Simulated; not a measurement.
# Rb: energies, forces and stress near the listed structure

A set of self-consistent runs on Rb under distortions that keep the symmetry, other functionals, to map its energy surface near the listed cell.

Program: an electronic-structure code. Level of theory: DFT PBE, scalar-relativistic, plane waves, PAW. These are calculated values, not measurements.

1 further run of the same task is left out (set aside as unsound or not needed).

### 1 Starting point

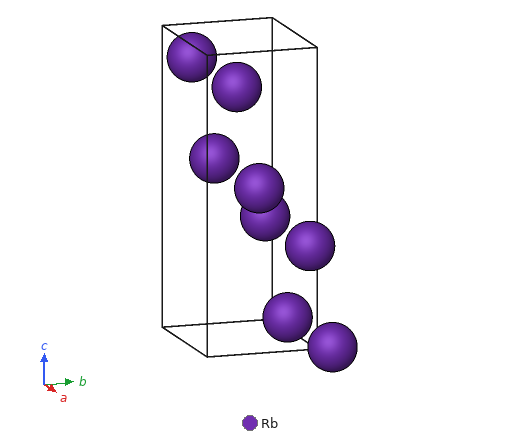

Start, viewed slightly off an axis; rubidium purple. 2×1×1 cells are drawn.

As a file:

```
CELL_PARAMETERS angstrom
5.74000 0.00000 0.00000
0.00000 4.64000 0.00000
0.00000 0.00000 12.38000
ATOMIC_POSITIONS crystal
Rb 0.04700 0.25000 0.89300
Rb 0.45300 0.75000 0.39300
Rb 0.54700 0.25000 0.60700
Rb 0.95300 0.75000 0.10700
```

The structure comes from the Crystallography Open Database.

### 2 A change within the space group

What differs from the listed cell: strain xx, yy, zz, yz, xz, xy = -0.1, -3.3, +4.3, +0.0, +0.0, +0.0 %; atoms moved by 0.03 Å root mean square, at most 0.03 Å.

The input, input.yaml:

```yaml
crystal:
  lattice:
    - [5.7350062, 0.0, 0.0]
    - [0.0, 4.4851632, 0.0]
    - [0.0, 0.0, 12.9108544]
  atoms:
    - { symbol: Rb, position: [0.0423706974, 0.25, 0.8918751651] }
    - { symbol: Rb, position: [0.4576293026, 0.75, 0.3918751651] }
    - { symbol: Rb, position: [0.5423706974, 0.25, 0.6081248349] }
    - { symbol: Rb, position: [0.9576293026, 0.75, 0.1081248349] }
basis:
  ecutwfc: 420
kpoints:
  mp_grid: { grid: [8, 10, 4] }
hamiltonian:
  xc: pbe
scf:
  occupations: { method: gaussian, width: 0.1 }
output:
  forces: true
  stress: true
  eigenvalues: true
```

On the command line:

```
$ dft run input.yaml --threads 1 --pin off --max-ram 1331MiB --backend cpu --events-out ev --progress --plain --runs-dir out
```

What it wrote, cut to the lines that bear on the results:

```text
Warning: RAYON_NUM_THREADS=1 ignored (pool sized by the plan → 1); use --threads N
[...]
Pseudopotentials: kind: paw
Pseudopotential: Rb, paw, valence charge 9, recommended cutoff 420 eV (normal), Rb.paw
Functional definition: PBE
[...]
Crystal: 4 atoms, lattice volume = 332.099 Å³
Basis set: ecut = 420 eV, 6519 PW (Γ), exchange–correlation on 80×60×180 points (8 copies of the dense FFT grid, shifted against one another)
Bands: 22, of which v1, the nominal top of the filled ones, is band 18 counted from 1 (17 counted from 0)
Symmetry: 8 space group operations
Space group: Pnma (ITA 62), of the structure as read, at distance tolerance 6.9e-5 Å
k-points: 90 of 320
[...]
SCF iter   1: F=—  HF=-13068.076116 eV  |F-HF|=—  |Δ(HF+E_count)|=         —  Δρ=8.43e-4  dr2=5.58e-3  ethr=1.77e-3  ⟨swp⟩=9.7  Hψ=23493  notcnv=0
[...]
SCF iter   7: F=-13068.080381 eV  HF=-13068.080381 eV  |F-HF|=3.84e-8  |Δ(HF+E_count)|=   3.06e-7  Δρ=2.29e-6  dr2=3.11e-8  ethr=2.78e-10  ⟨swp⟩=11.4  Hψ=13245  notcnv=0
[...]
SCF converged after 7 iterations
Free energy (F): -13068.080381 eV
[...]
E sigma→0 (E₀):  -13068.070663 eV
Entropy (-TS):   -0.019434 eV (-4.859 meV/atom)
Fermi energy:    2.449236 eV
[...]
--- Forces (eV/Å), atoms counted from 1 ---
  atom   1  Rb     0.16663464     0.00000000    -0.73332061
  atom   2  Rb    -0.16663464     0.00000000    -0.73332061
  atom   3  Rb     0.16663464     0.00000000     0.73332061
  atom   4  Rb    -0.16663464     0.00000000     0.73332061
[...]
--- Stress (GPa, compression-positive) ---
       -0.622650       0.000000       0.000000
        0.000000       1.848291       0.000000
        0.000000       0.000000       2.048391
  P = ⅓ Tr σ = 1.0913 GPa (10.913 kbar)
--- Band table (eV; the first three rows and the last of 90) ---
  k-point 0: bands = ["-26.9351", "-26.9314", "-26.8508", "-26.8470", "-11.3310", "-11.2780", "-11.0818", "-11.0738", "-10.9994", "-10.9705", "-10.8790", "-10.8482", "-10.8233", "-10.8026", "-10.7938", "-10.7618", "0.3092", "1.3366", "1.4893", "3.0746", "3.7473", "3.9141", "4.2882", [...]
[...]
```

Wall time 40 s (1 thread of an x86-64 CPU, shared host); peak memory 0.86 GiB.

### 3 The same system, input altered

Changes to input.yaml since step 2:

```diff
@@ -18,5 +18,6 @@
   occupations: { method: gaussian, width: 0.1 }
+  convergence: { dr2_threshold: 0.0001 }
 output:
   forces: true
+  eigenvalues: true
   stress: true
-  eigenvalues: true
```

On the command line:

```
$ dft run input.yaml --threads 1 --pin off --max-ram 1331MiB --backend cpu --events-out ev --progress --plain --runs-dir out
```

What it wrote, cut to the lines that bear on the results:

```text
Warning: scf.convergence.dr2_threshold = 1e-4 eV is looser than this run's default, which is 1e-7 eV or tighter. The error in the forces grows as the threshold's square root, so leave the key out unless less accurate forces are enough
Warning: output.stress: scf.convergence.dr2_threshold = 1e-4 eV is looser than the 4e-10 eV advised for a printed stress (1e-10 eV for each atom of the cell: 4). What an SCF threshold leaves in a stress goes as its square root, and in the free energy as the threshold itself, and one [...]
Warning: RAYON_NUM_THREADS=1 ignored (pool sized by the plan → 1); use --threads N
[...]
[... 3 set-up lines as earlier in the session ...]
[...]
Crystal: 4 atoms, lattice volume = 332.099 Å³
Basis set: ecut = 420 eV, 6519 PW (Γ), exchange–correlation on 80×60×180 points (8 copies of the dense FFT grid, shifted against one another)
Bands: 22, of which v1, the nominal top of the filled ones, is band 18 counted from 1 (17 counted from 0)
[... 2 set-up lines as earlier in the session ...]
k-points: 90 of 320
[...]
SCF iter   1: F=—  HF=-13068.076116 eV  |F-HF|=—  |Δ(HF+E_count)|=         —  Δρ=8.43e-4  dr2=5.58e-3  ethr=1.77e-3  ⟨swp⟩=9.7  Hψ=23493  notcnv=0
[...]
SCF iter   6: F=-13068.080380 eV  HF=-13068.080380 eV  |F-HF|=1.96e-7  |Δ(HF+E_count)|=   7.80e-6  Δρ=1.11e-5  dr2=5.63e-7  ethr=2.50e-8  ⟨swp⟩=8.4  Hψ=11140  notcnv=0
[...]
SCF converged after 6 iterations
Free energy (F): -13068.080380 eV
[...]
E sigma→0 (E₀):  -13068.070663 eV
Entropy (-TS):   -0.019435 eV (-4.859 meV/atom)
Fermi energy:    2.449217 eV
[...]
--- Forces (eV/Å), atoms counted from 1 ---
  atom   1  Rb     0.16672116     0.00000000    -0.73331711
  atom   2  Rb    -0.16672116     0.00000000    -0.73331711
  atom   3  Rb     0.16672116     0.00000000     0.73331711
  atom   4  Rb    -0.16672116     0.00000000     0.73331711
[...]
--- Stress (GPa, compression-positive) ---
       -0.622652       0.000000       0.000000
        0.000000       1.848175       0.000000
        0.000000       0.000000       2.048598
  P = ⅓ Tr σ = 1.0914 GPa (10.914 kbar)
--- Band table (eV; the first three rows and the last of 90) ---
  k-point 0: bands = ["-26.9351", "-26.9314", "-26.8508", "-26.8470", "-11.3311", "-11.2781", "-11.0819", "-11.0739", "-10.9994", "-10.9705", "-10.8790", "-10.8482", "-10.8234", "-10.8027", "-10.7939", "-10.7619", "0.3091", "1.3366", "1.4893", "3.0745", "3.7472", "3.9139", "4.2882", [...]
[...]
```

Wall time 41 s (1 thread of an x86-64 CPU, shared host); peak memory 0.86 GiB.

### 4 Can this result be trusted?

The run converged and reported no error, with warnings (force scf threshold loose, stress scf threshold loose). Its log warns: «scf.convergence.dr2_threshold = 1e-4 eV is looser than this run's default, which is 1e-7 eV or tighter. The error in the forces grows as the threshold's square root ...»

The threshold asked is loose, but the program put off the close and ended at dr2 = 5.6e-7, so little accuracy was lost here.

To undo it: delete scf.convergence.dr2_threshold (the default then holds).

| run | ending | energy change | pressure (GPa) | gap (eV) | force (eV/Å) | cycles | time |
| --- | --- | --- | --- | --- | --- | --- | --- |
| step 2 | converged | 0 | 1.1 | 0.00 | 0.75 | 7 | 40 s |
| altered | converged | 0.0 meV/atom | 1.1 | 0.00 | 0.75 | 6 | 41 s |

The changed convergence setting doesn't alter the result here (within 0.5 meV/atom). Cost: 6 SCF cycles against 7.

### 5 Functional and cell changed: r2SCAN

Against the listed cell: strain xx, yy, zz, yz, xz, xy = -1.1, -2.4, -0.7, +0.0, +0.0, +0.0 %; atoms moved by 0.06 Å root mean square, at most 0.06 Å.

The input, input.yaml:

```yaml
crystal:
  lattice:
    - [5.6744492, 0.0, 0.0]
    - [0.0, 4.527944, 0.0]
    - [0.0, 0.0, 12.2948256]
  atoms:
    - { symbol: Rb, position: [0.0547307699, 0.25, 0.8897379387] }
    - { symbol: Rb, position: [0.4452692301, 0.75, 0.3897379387] }
    - { symbol: Rb, position: [0.5547307699, 0.25, 0.6102620613] }
    - { symbol: Rb, position: [0.9452692301, 0.75, 0.1102620613] }
basis:
  ecutwfc: 500
kpoints:
  mp_grid: { grid: [8, 10, 4] }
hamiltonian:
  xc: r2scan
scf:
  occupations: { method: gaussian, width: 0.1 }
output:
  forces: true
  stress: true
  eigenvalues: true
  write_density: true
  write_potential: true
  elf: true
  volumetric_format: npy
```

On the command line:

```
$ dft run input.yaml --threads 1 --pin off --max-ram 1331MiB --backend cpu --events-out ev --progress --plain --runs-dir out
```

What it wrote, cut to the lines that bear on the results:

```text
Warning: RAYON_NUM_THREADS=1 ignored (pool sized by the plan → 1); use --threads N
[...]
[... 1 set-up line as earlier in the session ...]
Pseudopotential: Rb, paw, valence charge 9, recommended cutoff 500 eV (meta_gga), Rb.paw
Functional definition: r2SCAN
[...]
Crystal: 4 atoms, lattice volume = 315.898 Å³
Basis set: ecut = 500 eV, 8045 PW (Γ), exchange–correlation on 180×144×360 points (64 copies of the dense FFT grid, shifted against one another)
Bands: 22, of which v1, the nominal top of the filled ones, is band 18 counted from 1 (17 counted from 0)
[... 1 set-up line as earlier in the session ...]
Space group: Pnma (ITA 62), of the structure as read, at distance tolerance 6.8e-5 Å
k-points: 90 of 320
[...]
SCF iter   1: F=—  HF=-13110.602110 eV  |F-HF|=—  |Δ(HF+E_count)|=         —  Δρ=2.98e-3  dr2=3.51e-2  dr2_τ=3.35e-3  ethr=1.77e-3  ⟨swp⟩=8.6  Hψ=10624  notcnv=0
[...]
SCF iter   8: F=-13110.630925 eV  HF=-13110.630925 eV  |F-HF|=1.09e-8  |Δ(HF+E_count)|=   1.55e-7  Δρ=2.90e-6  dr2=5.94e-8  dr2_τ=3.74e-9  ethr=2.78e-10  ⟨swp⟩=10.0  Hψ=17556  notcnv=0
[...]
SCF converged after 8 iterations
Free energy (F): -13110.630925 eV
[...]
E sigma→0 (E₀):  -13110.622169 eV
Entropy (-TS):   -0.017512 eV (-4.378 meV/atom)
Fermi energy:    2.730456 eV
[...]
--- Forces (eV/Å), atoms counted from 1 ---
  atom   1  Rb     0.20736177     0.00000000    -0.59809515
  atom   2  Rb    -0.20736177    -0.00000000    -0.59809515
  atom   3  Rb     0.20736177     0.00000000     0.59809515
  atom   4  Rb    -0.20736177    -0.00000000     0.59809515
[...]
--- Stress (GPa, compression-positive) ---
       -0.612751      -0.000000      -0.000000
       -0.000000       1.796233      -0.000000
       -0.000000      -0.000000       1.981547
  P = ⅓ Tr σ = 1.0550 GPa (10.550 kbar)
--- Band table (eV; the first three rows and the last of 90) ---
[... band rows left out ...]
[...]
```

Wall time 94 s (1 thread of an x86-64 CPU, shared host); peak memory 1.3 GiB.

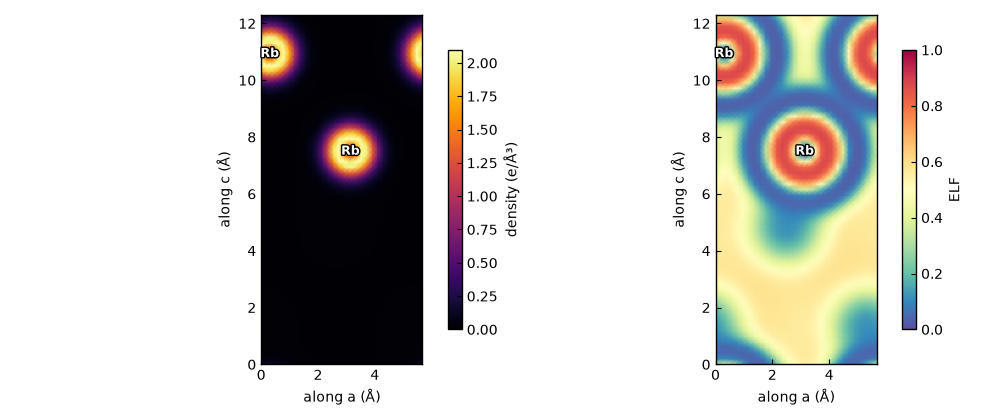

Density (left) and ELF (right) in a lattice plane of the grid's cell (edges 5.67 and 12.29 Å, at 0.250 of the third edge), which holds Rb. Only atoms in the plane are labelled. Both are smooth fields of the valence electrons: close to the nuclei they are not physical.

### 6 Changing settings: mp_grid.shift [0.5, 0.5, 0.5], dr2_threshold 1.0e-08

Changes to input.yaml since step 5:

```diff
@@ -13,3 +13,3 @@
 kpoints:
-  mp_grid: { grid: [8, 10, 4] }
+  mp_grid: { grid: [8, 10, 4], shift: [0.5, 0.5, 0.5] }
 hamiltonian:
@@ -18,9 +18,6 @@
   occupations: { method: gaussian, width: 0.1 }
+  convergence: { dr2_threshold: 1.0e-08 }
 output:
   forces: true
+  eigenvalues: true
   stress: true
-  eigenvalues: true
-  write_density: true
-  write_potential: true
-  elf: true
-  volumetric_format: npy
```

On the command line:

```
$ dft run input.yaml --threads 1 --pin off --max-ram 1331MiB --backend cpu --events-out ev --progress --plain --runs-dir out
```

What it wrote, cut to the lines that bear on the results:

```text
Warning: output.stress: scf.convergence.dr2_threshold = 1e-8 eV is looser than the 4e-10 eV advised for a printed stress (1e-10 eV for each atom of the cell: 4). What an SCF threshold leaves in a stress goes as its square root, and in the free energy as the threshold itself, and one [...]
Warning: RAYON_NUM_THREADS=1 ignored (pool sized by the plan → 1); use --threads N
[...]
[... 3 set-up lines as earlier in the session ...]
[...]
Crystal: 4 atoms, lattice volume = 315.898 Å³
Basis set: ecut = 500 eV, 8045 PW (Γ), exchange–correlation on 180×144×360 points (64 copies of the dense FFT grid, shifted against one another)
Bands: 22, of which v1, the nominal top of the filled ones, is band 18 counted from 1 (17 counted from 0)
[... 2 set-up lines as earlier in the session ...]
k-points: 40 of 320
[...]
SCF iter   1: F=—  HF=-13110.607039 eV  |F-HF|=—  |Δ(HF+E_count)|=         —  Δρ=2.99e-3  dr2=3.50e-2  dr2_τ=3.40e-3  ethr=1.77e-3  ⟨swp⟩=8.5  Hψ=4716  notcnv=0
[...]
SCF iter   9: F=-13110.636001 eV  HF=-13110.636001 eV  |F-HF|=2.40e-9  |Δ(HF+E_count)|=   2.15e-8  Δρ=6.08e-7  dr2=2.28e-9  dr2_τ=8.39e-11  ethr=2.78e-11  ⟨swp⟩=8.4  Hψ=5019  notcnv=0
[...]
SCF converged after 9 iterations
Free energy (F): -13110.636001 eV
[...]
E sigma→0 (E₀):  -13110.628457 eV
Entropy (-TS):   -0.015088 eV (-3.772 meV/atom)
Fermi energy:    2.727038 eV
[...]
--- Forces (eV/Å), atoms counted from 1 ---
  atom   1  Rb     0.20810002    -0.00000000    -0.59871509
  atom   2  Rb    -0.20810002    -0.00000000    -0.59871509
  atom   3  Rb     0.20810002     0.00000000     0.59871509
  atom   4  Rb    -0.20810002     0.00000000     0.59871509
[...]
--- Stress (GPa, compression-positive) ---
       -0.628373      -0.000000      -0.000000
       -0.000000       1.841045      -0.000000
       -0.000000      -0.000000       1.962772
  P = ⅓ Tr σ = 1.0585 GPa (10.585 kbar)
--- Band table (eV; the first three rows and the last of 40) ---
[... band rows left out ...]
[...]
```

Run time: 42 s. Hardware: 1 thread of an x86-64 CPU, shared host; peak memory 1.2 GiB.

| run | ending | energy change | pressure (GPa) | gap (eV) | force (eV/Å) | cycles | time |
| --- | --- | --- | --- | --- | --- | --- | --- |
| step 5 | converged | 0 | 1.1 | 0.00 | 0.63 | 8 | 94 s |
| variant | converged | -1.3 meV/atom | 1.1 | 0.00 | 0.63 | 9 | 42 s |

Changing the k-point mesh and convergence setting moves the energy by -1.3 meV/atom. The energy is not variational in the mesh, so the sign tells nothing. Of the settings changed, the mesh is the one that moves energies this far.

### 7 Another functional, on a distorted cell: LDA

The change: strain xx, yy, zz, yz, xz, xy = +3.0, +2.7, -0.2, +0.0, +0.0, +0.0 %; atoms moved by 0.15 Å root mean square, at most 0.15 Å.

The input, input.yaml:

```yaml
crystal:
  lattice:
    - [5.910191, 0.0, 0.0]
    - [0.0, 4.763656, 0.0]
    - [0.0, 0.0, 12.357097]
  atoms:
    - { symbol: Rb, position: [0.039948124, 0.25, 0.904666824] }
    - { symbol: Rb, position: [0.460051876, 0.75, 0.404666824] }
    - { symbol: Rb, position: [0.539948124, 0.25, 0.595333176] }
    - { symbol: Rb, position: [0.960051876, 0.75, 0.095333176] }
basis:
  ecutwfc: 420
kpoints:
  mp_grid: { grid: [8, 10, 4] }
hamiltonian:
  xc: lda
scf:
  occupations: { method: gaussian, width: 0.1 }
output:
  forces: true
  stress: true
  eigenvalues: true
```

On the command line:

```
$ dft run input.yaml --threads 1 --pin off --max-ram 1331MiB --backend cpu --events-out ev --progress --plain --runs-dir out
```

What it wrote, cut to the lines that bear on the results:

```text
Warning: RAYON_NUM_THREADS=1 ignored (pool sized by the plan → 1); use --threads N
[...]
[... 2 set-up lines as earlier in the session ...]
Functional definition: SPW92
[...]
Crystal: 4 atoms, lattice volume = 347.903 Å³
Basis set: ecut = 420 eV, 6789 PW (Γ)
Bands: 22, of which v1, the nominal top of the filled ones, is band 18 counted from 1 (17 counted from 0)
[... 1 set-up line as earlier in the session ...]
Space group: Pnma (ITA 62), of the structure as read, at distance tolerance 7.0e-5 Å
k-points: 90 of 320
[...]
SCF iter   1: F=—  HF=-12681.395197 eV  |F-HF|=—  |Δ(HF+E_count)|=         —  Δρ=2.96e-3  dr2=3.41e-2  ethr=1.77e-3  ⟨swp⟩=8.5  Hψ=10772  notcnv=0
[...]
SCF iter   8: F=-12681.391285 eV  HF=-12681.391285 eV  |F-HF|=2.68e-9  |Δ(HF+E_count)|=   3.59e-8  Δρ=1.37e-6  dr2=3.12e-8  ethr=2.78e-10  ⟨swp⟩=8.0  Hψ=9729  notcnv=0
[...]
SCF converged after 8 iterations
Free energy (F): -12681.391285 eV
[...]
E sigma→0 (E₀):  -12681.381884 eV
Entropy (-TS):   -0.018802 eV (-4.700 meV/atom)
Fermi energy:    2.026722 eV
[...]
--- Forces (eV/Å), atoms counted from 1 ---
  atom   1  Rb     0.21277777     0.00000000    -0.93293638
  atom   2  Rb    -0.21277777     0.00000000    -0.93293638
  atom   3  Rb     0.21277777    -0.00000000     0.93293638
  atom   4  Rb    -0.21277777    -0.00000000     0.93293638
[...]
--- Stress (GPa, compression-positive) ---
       -0.893945      -0.000000       0.000000
       -0.000000       1.751725       0.000000
        0.000000       0.000000       1.464357
  P = ⅓ Tr σ = 0.7740 GPa (7.740 kbar)
--- Band table (eV; the first three rows and the last of 90) ---
  k-point 0: bands = ["-27.5027", "-27.5005", "-27.3363", "-27.3340", "-11.8978", "-11.8621", "-11.8399", "-11.8346", "-11.5529", "-11.5337", "-11.3406", "-11.3200", "-11.2690", "-11.2253", "-11.2072", "-11.2008", "-0.0569", "0.9835", "1.3043", "2.6664", "3.1580", "3.2417"]
[...]
```

Run time: 33 s. Hardware: 1 thread of an x86-64 CPU, shared host; peak memory 0.77 GiB.

### 8 Changed: mixing.algorithm anderson, mixing.beta 0.05, mixing.ndim 16

Changes to input.yaml since step 7:

```diff
@@ -18,5 +18,6 @@
   occupations: { method: gaussian, width: 0.1 }
+  mixing: { algorithm: anderson, beta: 0.05, ndim: 16 }
 output:
   forces: true
+  eigenvalues: true
   stress: true
-  eigenvalues: true
```

On the command line:

```
$ dft run input.yaml --threads 1 --pin off --max-ram 1331MiB --backend cpu --events-out ev --progress --plain --runs-dir out
```

What it wrote, cut to the lines that bear on the results:

```text
Warning: RAYON_NUM_THREADS=1 ignored (pool sized by the plan → 1); use --threads N
[...]
[... 3 set-up lines as earlier in the session ...]
[...]
Crystal: 4 atoms, lattice volume = 347.903 Å³
Basis set: ecut = 420 eV, 6789 PW (Γ)
Bands: 22, of which v1, the nominal top of the filled ones, is band 18 counted from 1 (17 counted from 0)
[... 2 set-up lines as earlier in the session ...]
k-points: 90 of 320
[...]
SCF iter   1: F=—  HF=-12681.395197 eV  |F-HF|=—  |Δ(HF+E_count)|=         —  Δρ=2.96e-3  dr2=3.41e-2  ethr=1.77e-3  ⟨swp⟩=8.5  Hψ=10772  notcnv=0
[...]
SCF iter  14: F=-12681.391285 eV  HF=-12681.391285 eV  |F-HF|=1.44e-8  |Δ(HF+E_count)|=   5.23e-8  Δρ=3.89e-6  dr2=4.15e-8  ethr=2.78e-10  ⟨swp⟩=4.3  Hψ=9703  notcnv=0
[...]
SCF converged after 14 iterations
Stability not checked: this state was not tested for a lower state beside it, because the mixer in use, unlike msr1, does not test its closes by its own steps (another_mixer; see scf.mixing.algorithm and scf.lower_state_search)
Free energy (F): -12681.391285 eV
[...]
E sigma→0 (E₀):  -12681.381884 eV
Entropy (-TS):   -0.018802 eV (-4.700 meV/atom)
Fermi energy:    2.026723 eV
[...]
--- Forces (eV/Å), atoms counted from 1 ---
  atom   1  Rb     0.21277388     0.00000000    -0.93292524
  atom   2  Rb    -0.21277388     0.00000000    -0.93292524
  atom   3  Rb     0.21277388    -0.00000000     0.93292524
  atom   4  Rb    -0.21277388    -0.00000000     0.93292524
[...]
--- Stress (GPa, compression-positive) ---
       -0.893930      -0.000000       0.000000
       -0.000000       1.751707       0.000000
        0.000000       0.000000       1.464362
  P = ⅓ Tr σ = 0.7740 GPa (7.740 kbar)
--- Band table (eV; the first three rows and the last of 90) ---
[... band rows left out ...]
[...]
```

Wall time 43 s (1 thread of an x86-64 CPU, shared host); peak memory 0.8 GiB.

| run | ending | energy change | pressure (GPa) | gap (eV) | force (eV/Å) | cycles | time |
| --- | --- | --- | --- | --- | --- | --- | --- |
| step 7 | converged | 0 | 0.8 | 0.00 | 0.96 | 8 | 33 s |
| variant | converged | 0.0 meV/atom | 0.8 | 0.00 | 0.96 | 14 | 43 s |

With the changed mixing the energy agrees within 0.5 meV/atom. Cost: 14 SCF cycles against 8.

### 9 All points side by side

| step | case | energy (meV/atom) | pressure (GPa) | largest force (eV/Å) | gap on the mesh (eV) |
| --- | --- | --- | --- | --- | --- |
| 2 | a change within the space group | +0.0 | 1.1 | 0.75 | 0.00 |
| 5 | functional and cell changed: r2SCAN | n/a | 1.1 | 0.63 | 0.00 |
| 7 | another functional, on a distorted cell: LDA | n/a | 0.8 | 0.96 | 0.00 |

Energies are counted from step 2, with the smearing taken to zero. Other atoms or functionals have another zero of energy (n/a). A gap of 0.00 means none on the mesh at this level.
